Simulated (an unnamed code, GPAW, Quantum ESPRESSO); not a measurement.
# Bands by layer and vacuum level of monolayer HgIBr, part 7 of 9

How far below the vacuum do the levels of monolayer HgIBr lie, and where along the normal do they sit? Spin–orbit coupling is left out of the bands unless a step names it.

unnamed code, Quantum ESPRESSO 7.5 and GPAW 26.7.0; DFT, LDA, plane-wave PAW, default files, scalar-relativistic (the session's first sound run).

So far. Step 4 (Layer-resolved bands, DOS and potential): The largest force component on a free atom is 0.070 eV/Å. The relaxation held a dispersion term that this run leaves out, so the two needn't agree; the term doesn't enter the levels.

## Step 9: GPAW, plane waves

This step: DFT, LDA, PAW datasets of GPAW, plane waves, scalar-relativistic (GPAW 26.7.0).

GPAW, with its own PAW datasets and plane waves, is a further check on the main run's cell.

Input file run.py:

```python
import json
import numpy as np
from ase import Atoms
from ase.parallel import paropen
from gpaw import GPAW, PW, FermiDirac, Mixer, MixerDif, setup_paths

atoms = Atoms(['I', 'Hg', 'Br'],
              cell=[[4.363002, 0.0, 0.0], [1.456548, 4.112694, 0.0], [0.0, 0.0, 18.400934]],
              scaled_positions=[[0.125509, 0.125509, 0.581454], [0.829051, 0.829051, 0.496984], [0.548831, 0.548831, 0.418563]],
              pbc=(True, True, False))
params = dict(mode=PW(420),
              xc='LDA',
              kpts={'size': (6, 6, 1), 'gamma': True},
              occupations=FermiDirac(0.02),
              nbands=-8,
              maxiter=200,
              txt='gs.txt',
              mixer=Mixer(0.05, 8, 80),
              poissonsolver={'dipolelayer': 'xy'})
atoms.calc = calc = GPAW(**params)
atoms.get_potential_energy()
ef = calc.get_fermi_level()
nk, ns = len(calc.get_ibz_k_points()), calc.get_number_of_spins()
out = dict(free=atoms.get_potential_energy(force_consistent=True), ef=ef, nel=calc.get_number_of_electrons(), cell=atoms.cell[:], frac=atoms.get_scaled_positions(wrap=False),
           eig=[[calc.get_eigenvalues(k, s) for k in range(nk)] for s in range(ns)], forces=atoms.get_forces(apply_constraint=False))
out['v'] = calc.get_electrostatic_potential().mean(axis=(0, 1))
out['site_potential'] = calc.get_atomic_electrostatic_potentials()
dos = calc.dos(shift_fermi_level=False)
e = ef + np.arange(-30, 12, 0.05)
out['e'], out['dos'] = e - ef, dos.raw_dos(e, width=0.12)
kpts = [[0.5, 0.0, 0.0], [0.458333, 0.0, 0.0], [0.416667, 0.0, 0.0], [0.375, 0.0, 0.0], ..., [0.025, -0.025, 0.0]]  # list cut here
bands = calc.fixed_density(kpts=kpts, symmetry='off', txt='bands.txt', convergence={'bands': -2})
out['band_e'] = [[bands.get_eigenvalues(k, s) for k in range(len(kpts))] for s in range(ns)]
bands.write('bands.gpw', mode='all')
with paropen('out.json', 'w') as f:
    json.dump(out, f, default=lambda a: a.tolist())
```

On the command line:

```sh
$ OMP_NUM_THREADS=1 mpirun -n 8 gpaw python run.py > run.log
```

Numbers of over 12 decimals in the logs are rounded to 6 here.

Log:

```text
__  _  _
 | _ |_)|_||  |
 |__||  | ||/\| - 26.7.0

units:  Angstrom and eV
cores:  8
OpenMP: True

Versions:

Paths:

Git-hashes:

OMP_NUM_THREADS: 1

Environment variables:
  GPAW_CPUPY:          False
  GPAW_DEBUG:          False
  GPAW_MPI_BACKEND:    cgpaw
  GPAW_MPI_OPTIONS:    None
  GPAW_NO_C_EXTENSION: False
  GPAW_NO_GPU_MPI:     False
  GPAW_TRACE:          False
  GPAW_USE_GPUS:       False

Input parameters:
  mode=PW(ecut=420.0),
  kpts=MonkhorstPack(size=(6, 6, 1), gamma=True),
  maxiter=200,
  mixer=Pulay(name='pulay', nmaxold=8, beta=0.05, weight=80, sigma=0.015, g_ss=None),
  nbands=-8,
  occupations=Occupations(name='fermi-dirac', width=0.02, fixmagmom=False),
  poissonsolver=PoissonSolver(dipolelayer='xy'),
  xc=XC(name='LDA')

Diagonalizing LCAO Hamiltonian
Converting LCAO to pw mode

       I
                   Hg

              Br

Atoms  # Å, Bohr magnetons
|   | symbol |        x |        y |         z |    initial magnetic moments |
|---|--------|----------|----------|-----------|-----------------------------|
| 0 |      I | 0.730406 | 0.516180 | 10.699297 | ( 0.0000,  0.0000,  0.0000) |
| 1 |     Hg | 4.824704 | 3.409633 |  9.144970 | ( 0.0000,  0.0000,  0.0000) |
| 2 |     Br | 3.193949 | 2.257174 |  7.701950 | ( 0.0000,  0.0000,  0.0000) |

Unit cell  # Å
| periodic |        x |        y |         z |   lengths |    angles |
|----------|----------|----------|-----------|-----------|-----------|
|      yes | 4.363002 | 0.000000 |  0.000000 |  4.363002 | 90.000000 |
|      yes | 1.456548 | 4.112694 |  0.000000 |  4.363002 | 90.000000 |
|       no | 0.000000 | 0.000000 | 18.400934 | 18.400934 | 70.497937 |

Number of symmetries: 1
Symmetry operations  # r_c * U_cc + t_c -> r_c
|   | kind |            matrix            |
|---|------|------------------------------|
| 0 |  E   |  1, 0, 0,  0, 1, 0,  0, 0, 1 |

BZ-sampling:
  Number of BZ points: 36
  Number of IBZ points: 20

  Monkhorst-Pack size: [6, 6, 1]
  Monkhorst-Pack shift: [0.083333, 0.083333, 0.0]

K-points  # in reciprocal-cell coordinates
|     |                                coordinates |     weight |
|-----|--------------------------------------------|------------|
|   0 | (  0.00000000,   0.00000000,   0.00000000) | 0.02777778 |
|   1 | (  0.00000000,   0.16666667,   0.00000000) | 0.05555556 |
|   2 | (  0.00000000,   0.33333333,   0.00000000) | 0.05555556 |
|   3 | (  0.00000000,   0.50000000,   0.00000000) | 0.02777778 |
|   4 | (  0.16666667,  -0.33333333,   0.00000000) | 0.05555556 |
|   5 | (  0.16666667,  -0.16666667,   0.00000000) | 0.05555556 |
|   6 | (  0.16666667,   0.00000000,   0.00000000) | 0.05555556 |
|   7 | (  0.16666667,   0.16666667,   0.00000000) | 0.05555556 |
|   8 | (  0.16666667,   0.33333333,   0.00000000) | 0.05555556 |
|   9 | (  0.16666667,   0.50000000,   0.00000000) | 0.05555556 |
| ... |                                            |            |
|  19 | (  0.50000000,   0.50000000,   0.00000000) | 0.02777778 |

Plane wave coefficients: 6477
Cutoff: 420.0 eV

Spin-components: 1 (collinear spins)
Bands:           24
Projectors:      16
Spin-degeneracy: 2
Datatype:        complex128

  Storage: CPU
  Wave functions: 49_728_000 bytes (6_216_000 per core)
  Projectors: 58_016_000 bytes (7_252_000 per core)

Parallelization:
  kpt:    4
  domain: 2
  band:   1

Density:
  Valence electrons: 32.0
  Components: 1
  Grid points: [21 21 90]
  Charge: 0.0  # |e|

Potential:
  Grid points: [21 21 90]

species:
  I:
    name:    Iodine
    Z:       53.0
    valence: 7
    core:    46
    charge:  0.0  # [|e|]
    file:    I.LDA.gz
    compensation charges:
      type: gauss
      rc: 0.37  # [Å]
      lmax: 2
    cutoffs:
      filter: 2.06  # [Å]
      core: 2.90  # [Å]
    projectors
    | kind |    occ | energy [eV] | rcut [Å] |
    |------|--------|-------------|----------|
    |   5s |  2.000 |     -17.626 |    1.164 |
    |   5p |  5.000 |      -7.241 |    1.164 |
    |    s |        |       9.585 |    1.164 |
    |    p |        |      19.970 |    1.164 |
    |    d |        |       0.000 |    1.164 |

    Using partial waves for I as LCAO basis

  Hg:
    name:    Mercury
    Z:       80.0
    valence: 18
    core:    62
    charge:  0.0  # [|e|]
    file:    Hg.LDA.gz
    compensation charges:
      type: gauss
      rc: 0.41  # [Å]
      lmax: 2
    cutoffs:
      filter: 2.17  # [Å]
      core: 2.06  # [Å]
    projectors
    | kind |    occ | energy [eV] | rcut [Å] |
    |------|--------|-------------|----------|
    |   6s |  2.000 |      -7.094 |    1.307 |
    |   5p |  6.000 |     -66.817 |    1.291 |
    |   6p |  0.000 |      -1.195 |    1.291 |
    |   5d | 10.000 |     -10.099 |    1.302 |
    |    s |        |      20.118 |    1.307 |
    |    d |        |      17.112 |    1.302 |

    Using partial waves for Hg as LCAO basis

  Br:
    name:    Bromine
    Z:       35.0
    valence: 7
    core:    28
    charge:  0.0  # [|e|]
    file:    Br.LDA.gz
    compensation charges:
      type: gauss
      rc: 0.35  # [Å]
      lmax: 2
    cutoffs:
      filter: 1.98  # [Å]
      core: 2.38  # [Å]
    projectors
    | kind |    occ | energy [eV] | rcut [Å] |
    |------|--------|-------------|----------|
    |   4s |  2.000 |     -20.306 |    1.111 |
    |   4p |  5.000 |      -8.003 |    1.111 |
    |    s |        |       6.906 |    1.111 |
    |    p |        |      19.208 |    1.111 |
    |    d |        |       0.000 |    1.111 |

    Using partial waves for Br as LCAO basis

Reference energy: -797060.990696  # eV

eigensolver:
  PPCG
  Converge bands: occupied
  niter=2

density mixing:
  Pulay-Mixer
  Linear mixing parameters: 0.05
  Old densities: 8
  Fourier metric: weight=80, sigma=0.015

occupation numbers:
  Fermi-Dirac:
    width: 0.0200  # eV

<gpaw.new.pw.poisson.DipoleLayerPWPoissonSolver object at 0x519dc00a4c80>
xc functional:
  name: None

convergence criteria:
- Maximum [total energy] change in last 3 cyles: 0.0005 eV / valence electron
- Maximum integral of absolute [dens]ity change: 0.0001 electrons / valence electron
- Maximum integral of absolute [eigenst]ate change: 4e-08 eV^2 / valence electron
maximum number of iterations: 200

SCF iterations
|iter     |      energy | eigst |  dens |
|---------|-------------|-------|-------|
|iter:   1|   -7.030694 | -0.38 |       |
|iter:   2|   -6.921758 | -1.69 | -1.35 |
|iter:   3|   -6.601713 | -1.59 | -1.39 |
|iter:   4|   -6.590650 | -2.49 | -1.59 |
|iter:   5|   -6.592781c| -2.67 | -1.72 |
|iter:   6|   -6.592470c| -3.01 | -2.07 |
|iter:   7|   -6.592104c| -3.70 | -2.49 |
|iter:   8|   -6.592955c| -3.72 | -2.50 |
|iter:   9|   -6.592969c| -4.65 | -3.07 |
|iter:  10|   -6.593170c| -4.63 | -3.12 |
|iter:  11|   -6.593188c| -5.37 | -3.68 |
|iter:  12|   -6.593185c| -5.92 | -3.66 |
|iter:  13|   -6.593187c| -6.35 | -4.33c|
|iter:  14|   -6.593188c| -6.70 | -4.35c|
|iter:  15|   -6.593188c| -7.05 | -4.47c|
|iter:  16|   -6.593188c| -7.46c| -5.12c|

Converged in 16 steps
Energy contributions relative to reference atoms: (reference = -797060.990696)

Energy contributions:
  Kinetic:          29.850440
  Coulomb:         -24.938154
  Zero:             -2.260782
  External:          0.000000
  Xc:               -9.244692
  Entropy:           0.000000
  Spinorbit:         0.000000
  ----------------------------
  Free energy:      -6.593188
  Extrapolated:     -6.593188

dipole moment: (-5.546396, -3.919655, 0.049945)  # |e|*Ang

Fermi level: -2.334
Eigenvalues  # (at kpt = [0.000, 0.000, 0.000])
| band index |      eig [eV] | occ [0-2] |
|------------|---------------|-----------|
|          0 |       -66.503 |     2.000 |
|        ... |               |           |
|          8 |        -9.699 |     2.000 |
|          9 |        -9.590 |     2.000 |
|         10 |        -7.329 |     2.000 |
|         11 |        -5.730 |     2.000 |
|         12 |        -4.799 |     2.000 |
|         13 |        -4.768 |     2.000 |
|         14 |        -4.359 |     2.000 |
|         15 |        -4.227 |     2.000 |
|         16 |        -1.625 |     0.000 |
|         17 |         0.099 |     0.000 |
|         18 |         0.981 |     0.000 |
|         19 |         1.987 |     0.000 |
|         20 |         2.467 |     0.000 |
|         21 |         3.150 |     0.000 |
|         22 |         4.002 |     0.000 |
|         23 |         4.653 |     0.000 |

Gap: 2.508 eV
Transition (v -> c):
  (s=0, k=3, n=15, [0.00, 0.50, 0.00]) -> (s=0, k=0, n=16, [0.00, 0.00, 0.00])
Direct/indirect transitions are different
Direct gap: 2.602 eV
Transition at: (s=0, k=0, n=15, [0.00, 0.00, 0.00])
vacuum-level: 2.668  # V
Workfunctions: 4.750, 5.253 eV (top, bottom)

Forces  # eV/Ang
|        x |        y |        z |
|----------|----------|----------|
|  0.08502 |  0.06008 |  0.15171 |  # I    0
| -0.01280 | -0.00904 | -0.02908 |  # Hg   1
| -0.07209 | -0.05095 | -0.12381 |  # Br   2

```

Hardware: 8 MPI ranks of Arm Neoverse V2, shared host.

Numbers from this step:

```yaml
free_energy: -6.593 eV
fermi_energy: -2.334 eV
gap_on_the_k_mesh: 2.508 eV
ionisation_potential_upper_face: 6.550 eV
upper_vacuum_level_less_the_lowest_empty_level_kohn_sham_affinity: 4.041 eV
ionisation_potential_lower_face: 7.052 eV
```

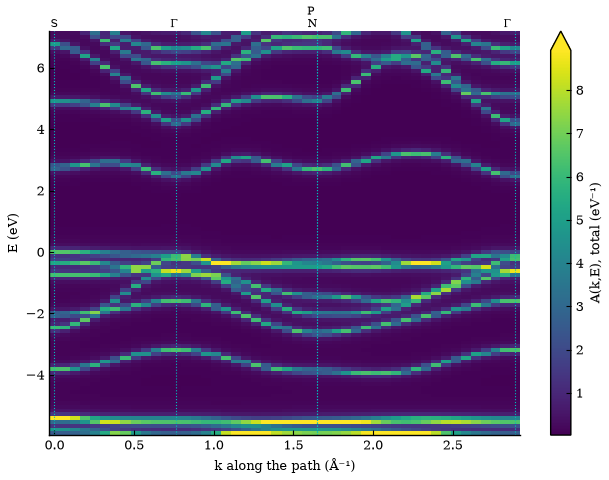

A(k,E), total over k along the path and E. Zero: valence-band maximum.

Peaks of A(k,E) at the labelled points: for each region the eleven nearest the zero at most, each over 6 % of that point's highest, and the highest may be left out; weight and spread sum the levels within three half widths or 0.3 eV, so near peaks share levels. Peaks of the spectral function, the first 40 of 170 rows:

| point | weight on | E (eV) | A (1/eV) | weight near the peak | rms spread of levels (eV) |
| --- | --- | --- | --- | --- | --- |
| S | total | -5.82 | 6.801 | 2 | 0.112 |
| S | total | -5.44 | 11.36 | 2 | 0.018 |
| S | total | -3.82 | 6.362 | 1 | 0 |
| S | total | -2.48 | 6.262 | 1 | 0 |
| S | total | -2.02 | 6.298 | 1 | 0 |
| S | total | -0.72 | 6.433 | 1 | 0 |
| S | total | -0.34 | 6.61 | 1 | 0 |
| S | total | 0 | 6.542 | 1 | 0 |
| S | total | 2.76 | 6.352 | 1 | 0 |
| S | total | 4.88 | 6.224 | 1 | 0 |
| S | total | 6.74 | 6.307 | 1 | 0 |
| S | top | -5.82 | 0.274 | 0.072 | 0.111 |
| S | top | -5.42 | 0.395 | 0.066 | 0.016 |
| S | top | -3.82 | 0.978 | 0.154 | 0 |
| S | top | -2.48 | 1.378 | 0.22 | 0 |
| S | top | -2.02 | 1.563 | 0.249 | 0 |
| S | top | -0.72 | 0.746 | 0.11 | 0 |
| S | top | -0.34 | 2.354 | 0.359 | 0 |
| S | top | 0 | 2.691 | 0.414 | 0 |
| S | top | 2.76 | 1.511 | 0.238 | 0 |
| S | top | 4.88 | 1.382 | 0.222 | 0 |
| S | top | 6.74 | 2.165 | 0.342 | 0 |
| S | middle | -5.82 | 4.442 | 1.398 | 0.111 |
| S | middle | -5.44 | 8.571 | 1.509 | 0.018 |
| S | middle | -3.82 | 2.956 | 0.465 | 0 |
| S | middle | -2.48 | 1.332 | 0.211 | 0 |
| S | middle | -2.02 | 1.573 | 0.25 | 0 |
| S | middle | -0.72 | 1.053 | 0.162 | 0 |
| S | middle | -0.34 | 1.467 | 0.225 | 0 |
| S | middle | 0 | 0.804 | 0.12 | 0 |
| S | middle | 2.76 | 2.261 | 0.356 | 0 |
| S | middle | 4.88 | 2.148 | 0.345 | 0 |
| S | middle | 6.74 | 1.777 | 0.283 | 0 |
| S | bottom | -5.82 | 0.304 | 0.086 | 0.111 |
| S | bottom | -5.42 | 0.279 | 0.047 | 0.017 |
| S | bottom | -3.82 | 0.784 | 0.123 | 0 |
| S | bottom | -2.48 | 1.656 | 0.265 | 0 |
| S | bottom | -2.02 | 1.66 | 0.264 | 0 |
| S | bottom | -0.72 | 2.832 | 0.447 | 0 |
| S | bottom | -0.34 | 1.274 | 0.189 | 0 |

From the valence-band maximum. The planar mean, electrostatic potential by z:

| z (Å) | planar mean, electrostatic potential (eV) |
| --- | --- |
| 0 | 6.80 |
| 1 | 7.05 |
| 2 | 7.05 |
| 3 | 7.05 |
| 4 | 7.05 |
| 5 | 7.05 |
| 6 | 6.90 |
| 7 | 3.63 |
| 8 | -3.45 |
| 9 | -5.92 |
| 10 | -1.61 |
| 11 | -6.16 |
| 12 | 5.57 |
| 13 | 6.50 |
| 14 | 6.55 |
| 15 | 6.55 |
| 16 | 6.55 |
| 17 | 6.55 |
| 18 | 6.55 |

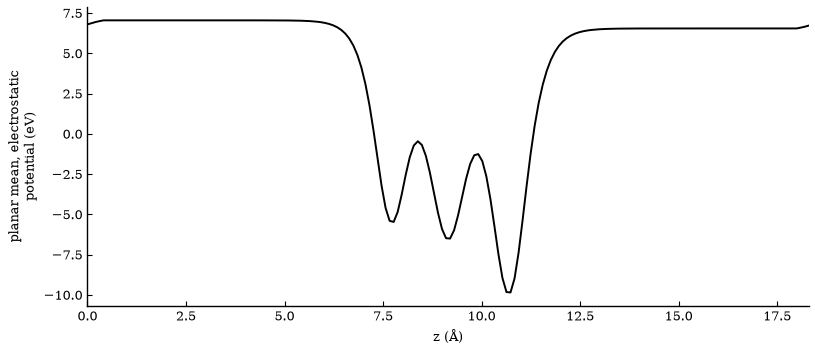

Planar mean, electrostatic potential, plotted against z.

The DOS has structure finer than the step of the table below, so its rows give means over 1 eV, whole bins alone (the curve runs from -15.1 to 7.55 eV). Peaks (eV: height): -13.7: 8.27, -11.7: 6.76, -6.3: 6.91, -6.0: 13.1, -5.5: 15.1, -2.0: 6.60, -0.3: 9.91.

Table of DOS by E, zero at the valence-band maximum; means over each step:

| E (eV) | DOS (states/eV/cell) |
| --- | --- |
| -14 | 1.85 |
| -13 | 0.152 |
| -12 | 1.58 |
| -11 | 0.416 |
| -10 | 0 |
| -9 | 0 |
| -8 | 0 |
| -7 | 0.332 |
| -6 | 7.60 |
| -5 | 2.07 |
| -4 | 1.59 |
| -3 | 0.669 |
| -2 | 3.33 |
| -1 | 3.01 |
| 0 | 3.40 |
| 1 | 0 |
| 2 | 0.0285 |
| 3 | 1.97 |
| 4 | 0.0763 |
| 5 | 1.68 |
| 6 | 2.23 |
| 7 | 3.27 |

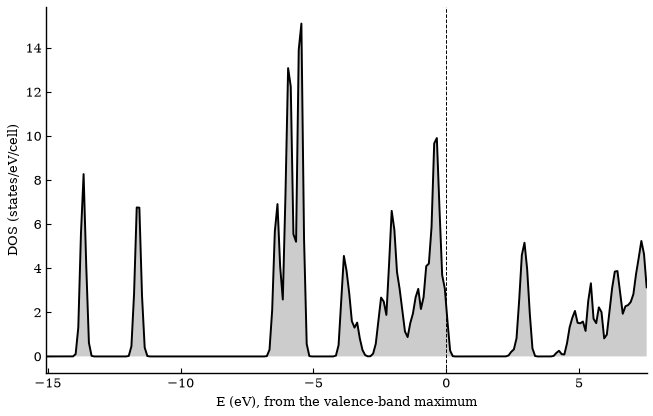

DOS against E.

Levels are drawn here with a half width of 0.05 eV, so heights of A(k,E) don't compare between steps with other widths.

(Continued in part 8 of 9.)

[Logs are printed without paths, hosts, clocks, repeated set-up lines and the standing remarks that a program may print on its own settings, such as how far it seeks lower states.]

[Hosts, paths, dates, database ids (printed as entryN), source tags and the programs' standing remarks are cut or masked in the printed files.]

[Maps of the electrostatic potential energy from the unnamed code leave out the sawtooth potential of an applied field or a dipole correction, so their vacuum need not be flat; work functions include it.]
